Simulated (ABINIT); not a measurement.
## A GW run on Ga2O3 (R-3c) in ABINIT, with inputs changed

What do changed inputs do to GW on Ga2O3 (R-3c)?

Method: PBE and many-body steps on it, plane waves, in ABINIT 10.8.3.

## (1) The structure

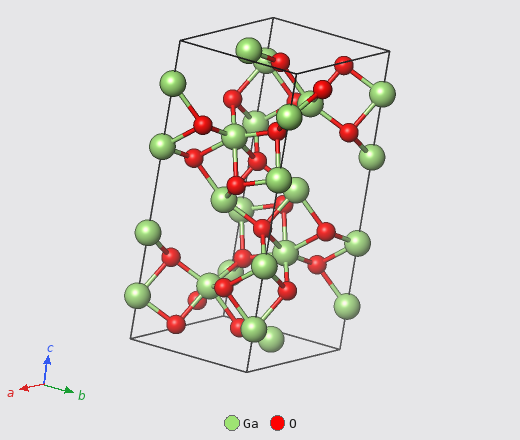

Start, viewed from a free direction; gallium green, oxygen red. This picture shows the conventional cell, with its axes. Some periodic images of atoms are drawn too.

The cell and positions are those that the Materials Project relaxed with its own functionals (PBE, PBE+U or r2SCAN), kept fixed. This is not the form that Ga2O3 usually takes at ambient conditions.

## (2) Screening, 4×4×4 mesh, 136 bands, screening to 108.8 eV

This step: ABINIT 10.8.3; RPA screening on PBE, plane waves, norm-conserving pseudopotentials.

The RPA dielectric matrix is built and inverted for each q.

File run.abi:

```
acell 3*1.0 Angstrom
rprim 
  2.498699193881 1.442624652211 4.483549768500
  -2.498699193881 1.442624652211 4.483549768500
  0.000000000000 -2.885249304422 4.483549768500
ntypat 2
znucl 31 8
natom 10
typat 1 1 1 1 2 2 2 2 2 2
xred 
  0.855585580000 0.855585580000 0.855585580000
  0.644414420000 0.644414420000 0.644414420000
  0.144414420000 0.144414420000 0.144414420000
  0.355585580000 0.355585580000 0.355585580000
  0.750000000000 0.446832820000 0.053167180000
  0.446832820000 0.053167180000 0.750000000000
  0.053167180000 0.750000000000 0.446832820000
  0.250000000000 0.553167180000 0.946832820000
  0.946832820000 0.250000000000 0.553167180000
  0.553167180000 0.946832820000 0.250000000000
pp_dirpath "pseudos"
pseudos "Ga.upf, O.upf"
ecut 36
ngkpt 4 4 4
nshiftk 1
shiftk 0 0 0
kptopt 1
chksymbreak 0
istwfk *1
occopt 1
irdwfk 1
optdriver 3
nband 136
ecuteps 4
inclvkb 2
awtr 1
symchi 1
indata_prefix "in"
outdata_prefix "out"
tmpdata_prefix "tmp"
```

Command:

```console
$ OMP_NUM_THREADS=1 mpirun -n 16 abinit run.abi > log
```

Output:

```text
.Version 10.8.3 of ABINIT. v10.8.2 released Aug 2026.

 Symmetries : space group R-3 c (#167); Bravais hR (rhombohedral)
[... echo of the input left out ...]
== DATASET  1 ==================================================================
-   mpi_nproc: 16, omp_nthreads: 1 (-1 if OMP is not activated)

--- !DatasetInfo
iteration_state: {dtset: 1, }
dimensions: {natom: 10, nkpt: 13, mband: 136, nsppol: 1, nspinor: 1, nspden: 1, mpw: 6773, }
cutoff_energies: {ecut:  36.0, pawecutdg:  -1.0, }
electrons: {nelect:   8.80000000E+01, charge:   0.00000000E+00, occopt:   1.00000000E+00, tsmear:   1.00000000E-02, }

 SCREENING: Calculation of the susceptibility and dielectric matrices

 Based on a program developped by R.W. Godby, V. Olevano, G. Onida, and L. Reining.
 Incorporated in ABINIT by V. Olevano, G.-M. Rignanese, and M. Torrent.
.Using double precision arithmetic ; gwpc =  8

[... cell and pseudopotentials left out ...]
--------------------------------------------------------------------------------

 ==== K-mesh for the wavefunctions ====
 Number of points in the irreducible wedge :    13
[... list of points left out ...]
 Together with 12 symmetry operations and time-reversal symmetry
 yields    64 points in the full Brillouin Zone.

 ==== Q-mesh for the screening function ====
 Number of points in the irreducible wedge :    13
[... list of points left out ...]
 Together with 12 symmetry operations and time-reversal symmetry
 yields    64 points in the full Brillouin Zone.

 setmesh: FFT mesh size selected  =    40x   40x   40
          total number of points  =        64000

 vcoul_init : cutoff-mode = AUXILIARY_FUNCTION
 q-points for optical limit:   1
     1)      0.000010    0.000020    0.000030

- screening: taking advantage of time-reversal symmetry
- Maximum band index for partially occupied states nbvw = 44
- Remaining bands to be divided among processors   nbcw = 92
- Number of bands treated by each node ~5

 Number of electrons calculated from density =   88.0000; Expected =   88.0000
 average of density, n =  0.134476
 r_s =    1.2108
 omega_plasma =   35.3735 [eV]

 calculating chi0 at frequencies [eV] :
  1    0.000000E+00    0.000000E+00
  2    0.000000E+00    3.537353E+01

--------------------------------------------------------------------------------
  q-point number  1        q = ( 0.000000, 0.000000, 0.000000) [r.l.u.]
--------------------------------------------------------------------------------
[... chi0 elements left out ...]
 For q-point:  0.000010 0.000020 0.000030
  dielectric constant =   4.2102
  dielectric constant without local fields =   4.3921

  Average fulfillment of the sum rule on Im[epsilon] for q-point    1 :     38.67  [%]
[... wings left out ...]
  q-point number  2        q = ( 0.250000, 0.000000, 0.000000) [r.l.u.]
--------------------------------------------------------------------------------
[... chi0 elements left out ...]
  Average fulfillment of the sum rule on Im[epsilon] for q-point    2 :     48.43  [%]

 [... 11 further q-points ...]
```

Elapsed: 9.9 min, on 16 MPI ranks of Arm Neoverse N1, shared host; peak memory 13 GiB; 2.6 h of CPU time.

Numbers from this step:

```yaml
eps_infinity_with_local_fields_on_this_mesh_along_the_program_s_q_direction: 4.210
the_same_without_local_fields: 4.392
plasma_frequency: 35.37 eV
plane_waves_in_the_screening_matrix: 265
```

Local fields lower ε∞ by 4 %.

## (3) Base

The self-energy is evaluated for the states that the input lists, and the levels follow from it, in one-shot runs by the linearised quasiparticle equation.

This step: G0W0 on PBE, plane waves, norm-conserving pseudopotentials.

Edit run.abi of step 2 so:

```diff
@@ -31,8 +31,17 @@
 irdwfk 1
-optdriver 3
+optdriver 4
 nband 136
+gwcalctyp 0
+ecutsigx 36
+symsigma 1
+nkptgw 2
+kptgw 
+  0.2500000000 0.0000000000 0.0000000000
+  0.0000000000 0.0000000000 0.0000000000
+bdgw 
+  43 46
+  43 46
 ecuteps 4
-inclvkb 2
-awtr 1
-symchi 1
+irdscr 1
+ppmodel 1
 indata_prefix "in"
```

Output:

```text
.Version 10.8.3 of ABINIT. v10.8.2 released Aug 2026.

 Symmetries : space group R-3 c (#167); Bravais hR (rhombohedral)
[... echo of the input left out ...]
== DATASET  1 ==================================================================
-   mpi_nproc: 16, omp_nthreads: 1 (-1 if OMP is not activated)

--- !DatasetInfo
iteration_state: {dtset: 1, }
dimensions: {natom: 10, nkpt: 13, mband: 136, nsppol: 1, nspinor: 1, nspden: 1, mpw: 6773, }
cutoff_energies: {ecut:  36.0, pawecutdg:  -1.0, }
electrons: {nelect:   8.80000000E+01, charge:   0.00000000E+00, occopt:   1.00000000E+00, tsmear:   1.00000000E-02, }

 SIGMA: Calculation of the GW corrections

 Based on a program developped by R.W. Godby, V. Olevano, G. Onida, and L. Reining.
 Incorporated in ABINIT by V. Olevano, G.-M. Rignanese, and M. Torrent.
.Using double precision arithmetic ; gwpc =  8

[... cell and pseudopotentials left out ...]
--------------------------------------------------------------------------------

 ==== K-mesh for the wavefunctions ====
 Number of points in the irreducible wedge :    13
[... list of points left out ...]
 Together with 12 symmetry operations and time-reversal symmetry
 yields    64 points in the full Brillouin Zone.

 ==== Q-mesh for screening function ====
 Number of points in the irreducible wedge :    13
[... list of points left out ...]
 Together with 12 symmetry operations and time-reversal symmetry
 yields    64 points in the full Brillouin Zone.

 vcoul_init : cutoff-mode = AUXILIARY_FUNCTION
 q-points for optical limit:   1
     1)      0.000010    0.000020    0.000030
 setmesh: FFT mesh size selected  =    60x   60x   60
          total number of points  =       216000

 Number of electrons calculated from density =   88.0000; Expected =   88.0000
 average of density, n =  0.134476
 r_s =    1.2108
 omega_plasma =   35.3735 [eV]

 === KS Band Gaps ===
  >>>> For spin  1
   Minimum direct gap =   3.0683 [eV], located at k-point      :   0.0000  0.0000  0.0000
   Fundamental gap    =   2.8600 [eV], Top of valence bands at :   0.2500  0.0000  0.0000
                                       Bottom of conduction at :   0.0000  0.0000  0.0000
 SIGMA fundamental parameters:
 PLASMON POLE MODEL  1
 number of plane-waves for SigmaX                 6773
 number of plane-waves for SigmaC and W            265
 number of plane-waves for wavefunctions          6773
 number of bands                                   136
 number of independent spin polarizations            1
 number of spinorial components                      1
 number of k-points in IBZ                          13
 number of q-points in IBZ                          13
 number of symmetry operations                      12
 number of k-points in BZ                           64
 number of q-points in BZ                           64
 number of frequencies for dSigma/dE                 9
 frequency step for dSigma/dE [eV]                0.25
 number of omega for Sigma on real axis              0
 max omega for Sigma on real axis  [eV]           0.00
 zcut for avoiding poles [eV]                     0.10

 EPSILON^-1 parameters (SCR file):
 dimension of the eps^-1 matrix on file            265
 dimension of the eps^-1 matrix used               265
 number of plane-waves for wavefunctions          6773
 number of bands                                   136
 number of q-points in IBZ                          13
 number of frequencies                               2
 number of real frequencies                          1
 number of imag frequencies                          1

 matrix elements of self-energy operator (all in [eV])

 Perturbative Calculation

--- !SelfEnergy_ee
iteration_state: {dtset: 1, }
kpoint     : [   0.250,    0.000,    0.000, ]
spin       : 1
KS_gap     :    4.421
QP_gap     :    5.646
Delta_QP_KS:    1.226
data: !SigmaeeData |
     Band     E0 <VxcDFT>   SigX SigC(E0)      Z dSigC/dE  Sig(E)    E-E0       E
       43   4.197 -20.450 -25.584   4.948   0.801  -0.249 -20.599  -0.149   4.048
       44   4.345 -20.698 -25.756   4.955   0.801  -0.248 -20.780  -0.082   4.263
       45   8.766 -17.110 -12.964  -2.774   0.834  -0.199 -15.966   1.144   9.909
       46  10.887 -16.487 -11.336  -3.454   0.836  -0.196 -15.068   1.420  12.306

--- !SelfEnergy_ee
iteration_state: {dtset: 1, }
kpoint     : [   0.000,    0.000,    0.000, ]
spin       : 1
KS_gap     :    3.068
QP_gap     :    4.026
Delta_QP_KS:    0.958
data: !SigmaeeData |
     Band     E0 <VxcDFT>   SigX SigC(E0)      Z dSigC/dE  Sig(E)    E-E0       E
       43   4.137 -20.430 -25.534   4.902   0.801  -0.249 -20.592  -0.162   3.974
       44   4.137 -20.430 -25.534   4.902   0.801  -0.249 -20.592  -0.162   3.974
       45   7.205 -15.665 -11.708  -3.013   0.843  -0.186 -14.869   0.796   8.001
       46  11.055 -16.831 -11.575  -3.461   0.834  -0.199 -15.335   1.497  12.552

== END DATASET(S) ==============================================================
================================================================================

 -outvars: echo values of variables after computation  --------
           etotal      0.0000000000E+00
            nband         136
             nkpt          13
          spgroup         167
 [... the other variables as echoed above ...]

 Calculation completed.
```

Wall time 26 s (16 MPI ranks); peak memory 5.8 GiB.

Numbers from this step:

| Property | Result |
| --- | --- |
| G0W0 gap on the points computed | 3.738 eV |
| starting gap on the mesh | 2.860 eV |
| k of the valence top | 0.25, 0, 0 |
| k of the conduction bottom | 0, 0, 0 |
| Z at the valence top | 0.801 |
| Z at the conduction bottom | 0.843 |
| least direct G0W0 gap on the computed points | 4.027 eV |

The gap on the mesh goes from 2.86 eV to 3.74 eV, a correction of +0.88 eV.

## (4) No symmetry in the self-energy

Edit run.abi of step 3 so:

```diff
@@ -35,3 +35,3 @@
 ecutsigx 36
-symsigma 1
+symsigma 0
 nkptgw 2
```

Output:

```text
.Version 10.8.3 of ABINIT. v10.8.2 released Aug 2026.

 Symmetries : space group R-3 c (#167); Bravais hR (rhombohedral)
[... echo of the input left out ...]
== DATASET  1 ==================================================================
-   mpi_nproc: 16, omp_nthreads: 1 (-1 if OMP is not activated)

--- !DatasetInfo
iteration_state: {dtset: 1, }
dimensions: {natom: 10, nkpt: 13, mband: 136, nsppol: 1, nspinor: 1, nspden: 1, mpw: 6773, }
cutoff_energies: {ecut:  36.0, pawecutdg:  -1.0, }
electrons: {nelect:   8.80000000E+01, charge:   0.00000000E+00, occopt:   1.00000000E+00, tsmear:   1.00000000E-02, }

 SIGMA: Calculation of the GW corrections

 Based on a program developped by R.W. Godby, V. Olevano, G. Onida, and L. Reining.
 Incorporated in ABINIT by V. Olevano, G.-M. Rignanese, and M. Torrent.
.Using double precision arithmetic ; gwpc =  8

[... cell and pseudopotentials left out ...]
--------------------------------------------------------------------------------

 ==== K-mesh for the wavefunctions ====
 Number of points in the irreducible wedge :    13
[... list of points left out ...]
 Together with 12 symmetry operations and time-reversal symmetry
 yields    64 points in the full Brillouin Zone.

 ==== Q-mesh for screening function ====
 Number of points in the irreducible wedge :    13
[... list of points left out ...]
 Together with 12 symmetry operations and time-reversal symmetry
 yields    64 points in the full Brillouin Zone.

 vcoul_init : cutoff-mode = AUXILIARY_FUNCTION
 q-points for optical limit:   1
     1)      0.000010    0.000020    0.000030
 setmesh: FFT mesh size selected  =    60x   60x   60
          total number of points  =       216000

 Number of electrons calculated from density =   88.0000; Expected =   88.0000
[...]
number of omega for Sigma on real axis              0
 max omega for Sigma on real axis  [eV]           0.00
 zcut for avoiding poles [eV]                     0.10

 EPSILON^-1 parameters (SCR file):
 dimension of the eps^-1 matrix on file            265
 dimension of the eps^-1 matrix used               265
 number of plane-waves for wavefunctions          6773
 number of bands                                   136
 number of q-points in IBZ                          13
 number of frequencies                               2
 number of real frequencies                          1
 number of imag frequencies                          1

 matrix elements of self-energy operator (all in [eV])

 Perturbative Calculation

--- !SelfEnergy_ee
iteration_state: {dtset: 1, }
kpoint     : [   0.250,    0.000,    0.000, ]
spin       : 1
KS_gap     :    4.421
QP_gap     :    5.646
Delta_QP_KS:    1.225
data: !SigmaeeData |
     Band     E0 <VxcDFT>   SigX SigC(E0)      Z dSigC/dE  Sig(E)    E-E0       E
       43   4.197 -20.450 -25.584   4.948   0.801  -0.249 -20.599  -0.149   4.048
       44   4.345 -20.698 -25.756   4.955   0.801  -0.248 -20.780  -0.082   4.263
       45   8.766 -17.110 -12.964  -2.775   0.834  -0.199 -15.966   1.143   9.909
[...]
--- !SelfEnergy_ee
iteration_state: {dtset: 1, }
kpoint     : [   0.000,    0.000,    0.000, ]
spin       : 1
KS_gap     :    3.068
QP_gap     :    4.026
Delta_QP_KS:    0.958
data: !SigmaeeData |
     Band     E0 <VxcDFT>   SigX SigC(E0)      Z dSigC/dE  Sig(E)    E-E0       E
[...]
45   7.205 -15.665 -11.708  -3.013   0.843  -0.186 -14.869   0.796   8.001
       46  11.055 -16.831 -11.575  -3.461   0.834  -0.199 -15.335   1.497  12.552

== END DATASET(S) ==============================================================
================================================================================

 -outvars: echo values of variables after computation  --------
           etotal      0.0000000000E+00
            nband         136
             nkpt          13
          spgroup         167
 [... the other variables as echoed above ...]

 Calculation completed.
```

Wall time 54 s (16 MPI ranks); peak memory 6 GiB.

This step gave:

```yaml
g0w0_gap_on_the_points_computed: 3.738 eV
starting_gap_on_the_mesh: 2.860 eV
k_of_the_valence_top: 0.25, 0, 0
k_of_the_conduction_bottom: 0, 0, 0
z_at_the_valence_top: 0.801
z_at_the_conduction_bottom: 0.843
least_direct_g0w0_gap_on_the_computed_points: 4.027 eV
```

Against G0W0 in ABINIT (4×4×4 mesh, 136 bands, screening to 108.8 eV, Godby-Needs plasmon pole), the gap moves by +0.000 eV.

## (5) Scissors in G

Edit run.abi of step 4 so:

```diff
@@ -35,3 +35,3 @@
 ecutsigx 36
-symsigma 0
+symsigma 1
 nkptgw 2
@@ -46,2 +46,3 @@
 ppmodel 1
+mbpt_sciss 0.5 eV
 indata_prefix "in"
```

Output:

```text
.Version 10.8.3 of ABINIT. v10.8.2 released Aug 2026.

 Symmetries : space group R-3 c (#167); Bravais hR (rhombohedral)
[... echo of the input left out ...]
== DATASET  1 ==================================================================
-   mpi_nproc: 16, omp_nthreads: 1 (-1 if OMP is not activated)

--- !DatasetInfo
iteration_state: {dtset: 1, }
dimensions: {natom: 10, nkpt: 13, mband: 136, nsppol: 1, nspinor: 1, nspden: 1, mpw: 6773, }
cutoff_energies: {ecut:  36.0, pawecutdg:  -1.0, }
electrons: {nelect:   8.80000000E+01, charge:   0.00000000E+00, occopt:   1.00000000E+00, tsmear:   1.00000000E-02, }

 SIGMA: Calculation of the GW corrections

 Based on a program developped by R.W. Godby, V. Olevano, G. Onida, and L. Reining.
 Incorporated in ABINIT by V. Olevano, G.-M. Rignanese, and M. Torrent.
.Using double precision arithmetic ; gwpc =  8

[... cell and pseudopotentials left out ...]
--------------------------------------------------------------------------------

 ==== K-mesh for the wavefunctions ====
 Number of points in the irreducible wedge :    13
[... list of points left out ...]
 Together with 12 symmetry operations and time-reversal symmetry
 yields    64 points in the full Brillouin Zone.

 ==== Q-mesh for screening function ====
 Number of points in the irreducible wedge :    13
[... list of points left out ...]
 Together with 12 symmetry operations and time-reversal symmetry
 yields    64 points in the full Brillouin Zone.

 vcoul_init : cutoff-mode = AUXILIARY_FUNCTION
 q-points for optical limit:   1
     1)      0.000010    0.000020    0.000030
 setmesh: FFT mesh size selected  =    60x   60x   60
          total number of points  =       216000

 Number of electrons calculated from density =   88.0000; Expected =   88.0000
[...]
max omega for Sigma on real axis  [eV]           0.00
 zcut for avoiding poles [eV]                     0.10
 scissor energy [eV]                              0.50

 EPSILON^-1 parameters (SCR file):
 dimension of the eps^-1 matrix on file            265
 dimension of the eps^-1 matrix used               265
 number of plane-waves for wavefunctions          6773
 number of bands                                   136
 number of q-points in IBZ                          13
 number of frequencies                               2
 number of real frequencies                          1
 number of imag frequencies                          1

 matrix elements of self-energy operator (all in [eV])

 Perturbative Calculation

--- !SelfEnergy_ee
iteration_state: {dtset: 1, }
kpoint     : [   0.250,    0.000,    0.000, ]
spin       : 1
KS_gap     :    4.421
QP_gap     :    5.695
Delta_QP_KS:    1.274
data: !SigmaeeData |
     Band     E0 <VxcDFT>   SigX SigC(E0)      Z dSigC/dE  Sig(E)    E-E0       E
       43   4.197 -20.450 -25.584   4.965   0.801  -0.248 -20.585  -0.136   4.061
       44   4.345 -20.698 -25.756   4.973   0.801  -0.248 -20.767  -0.068   4.277
       45   8.766 -17.110 -12.964  -2.801   0.835  -0.198 -15.904   1.206   9.971
[...]
--- !SelfEnergy_ee
iteration_state: {dtset: 1, }
kpoint     : [   0.000,    0.000,    0.000, ]
spin       : 1
KS_gap     :    3.068
QP_gap     :    4.073
Delta_QP_KS:    1.004
data: !SigmaeeData |
     Band     E0 <VxcDFT>   SigX SigC(E0)      Z dSigC/dE  Sig(E)    E-E0       E
[...]
45   7.205 -15.665 -11.708  -3.035   0.844  -0.185 -14.809   0.856   8.061
       46  11.055 -16.831 -11.575  -3.482   0.834  -0.198 -15.268   1.563  12.618

== END DATASET(S) ==============================================================
================================================================================

 -outvars: echo values of variables after computation  --------
           etotal      0.0000000000E+00
            nband         136
             nkpt          13
          spgroup         167
 [... the other variables as echoed above ...]

 Calculation completed.
```

Wall time 25 s (16 MPI ranks); peak memory 6 GiB.

This step gave:

| Property | Result |
| --- | --- |
| G0W0 gap on the points computed | 3.784 eV |
| starting gap on the mesh | 2.860 eV |
| k of the valence top | 0.25, 0, 0 |
| k of the conduction bottom | 0, 0, 0 |
| Z at the valence top | 0.801 |
| Z at the conduction bottom | 0.844 |
| least direct G0W0 gap on the computed points | 4.073 eV |

(Part 1 of 2 ends here.)

[Paths, hosts, dates, memory and timing lines, banners, echoed tables and standing remarks are left out of the program output.]

[Logs are printed without paths, hosts, clocks, repeated set-up lines and the standing remarks that a program may print on its own settings, such as how far it seeks lower states.]

[Runs of the session that timed out or met a known fault of the program may be left out.]

[Hosts, paths, dates, database ids (printed as entryN), source tags and the programs' standing remarks are cut or masked in the printed files.]

[G0W0 gaps are taken among the corrected bands and points alone; a level outside them can change the order at an edge.]

[Where the unnamed code stands beside ABINIT at settings called matched, ABINIT's density can come from a denser mesh and the files from another edition; pairs whose starting gaps differed by over 0.03 eV were left out, so agreement reads better than it is.]
